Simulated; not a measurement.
# How the atoms of Be₂C vibrate

Be₂C in the cubic space group Fm3̄m, with a = 4.278 Å. The arrows show how the atoms move in two of the vibrations at the zone centre; half a period later all arrows turn round. Modes computed with PBE+D3(BJ) in Quantum ESPRESSO and phonopy by finite displacements in a 3 × 3 × 3 supercell (a plane-wave cutoff of 612 eV and 9 × 9 × 9 k-points for the unit cell), at the computed lattice constants.

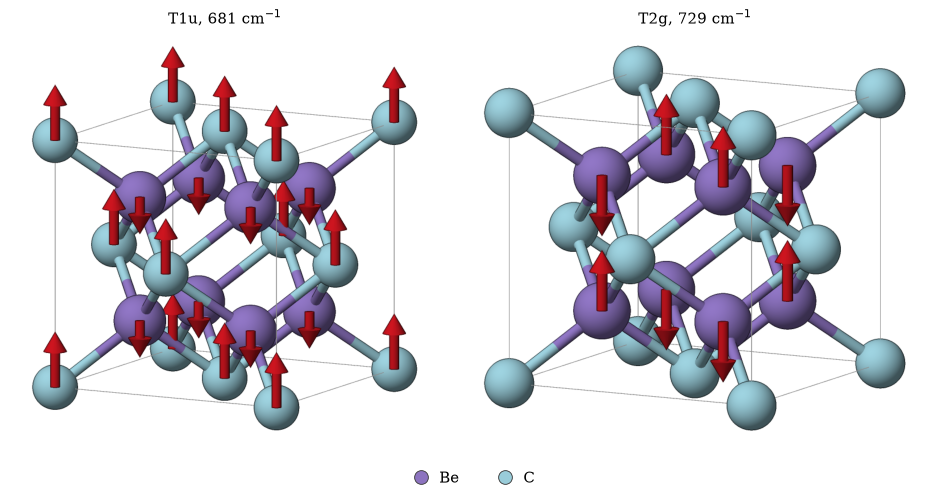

- The T1u mode at 681 cm⁻¹ is threefold, so the motion can also point elsewhere; in it C has 60 % of the kinetic energy.
- The T2g mode at 729 cm⁻¹ is threefold, so the motion can also point elsewhere; in it the C atom stays at rest and the Be atoms move.

Measured cost of this study's runs, whether or not they are used above (PBE+D3(BJ), Be2C, cutoff 45 Ry), on shared hosts:

| program | run | atoms | k-mesh | supercell | hardware | runs | wall time |
| --- | --- | --- | --- | --- | --- | --- | --- |
| Quantum ESPRESSO's pw.x | SCF | 3 | 8×8×8 | – | 4 MPI ranks of Arm Neoverse V2 | 1 | 1.6 s |
| Quantum ESPRESSO's pw.x | cell relaxation | 3 | 12×12×12 | – | 4 MPI ranks of Arm Neoverse V2 | 1 | 9 s |
| Quantum ESPRESSO's pw.x | SCF | 3 | 12×12×12 | – | 4 MPI ranks of Arm Neoverse V2 | 1 | 2.7 s |
| Quantum ESPRESSO's d3hess.x | Hessian of the dispersion term | 3 | 12×12×12 | – | 1 thread of Arm Neoverse V2 | 1 | 4.1 s |
| Quantum ESPRESSO's ph.x | phonons by linear response | 3 | 12×12×12 | – | 4 MPI ranks of Arm Neoverse V2 | 1 | 42 s |
| Quantum ESPRESSO's pw.x | SCF | 81 in the unit cell | 3×3×3 | 3×3×3 | 2 MPI ranks of Arm Neoverse V2 | 2 | 21 to 25 min each |

Each time is that of one step. Some steps read the files of earlier runs, which need not all be listed here.

[This study's Quantum ESPRESSO runs used version 7.5.]
